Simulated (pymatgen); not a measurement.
# Site occupancy in a powder pattern: Cs for Na in Na₂SO₄

Thenardite (Na₂SO₄) (space group Fddd, No. 70), a = 5.868 Å, b = 9.829 Å and c = 12.302 Å. Kinematic patterns for neutrons of 1.622 Å, with 50 % of the Na atoms replaced at random by Cs. Each pattern is scaled to its strongest line.

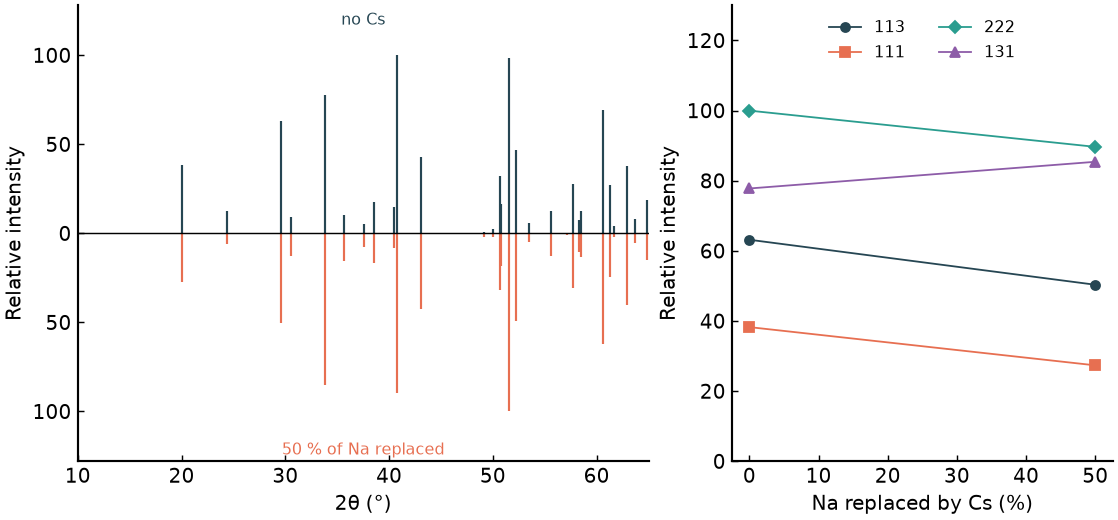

(113) at 29.55° changes most, from 63 % of the strongest line to 50 %. For neutrons Na has a scattering length of 3.6 fm and Cs one of 5.4 fm, so the site's average goes to 4.5 fm. The cell was kept fixed, so the lines stay where they are; in a real solid solution the lattice constants would change too and shift them.

Values given without a source come from calculations.

Run times and hardware (pymatgen, neutron powder pattern, Na2SO4): 2 runs, 1.1 s each, on 1 thread of AMD EPYC 9R45 (Zen 5), shared host.
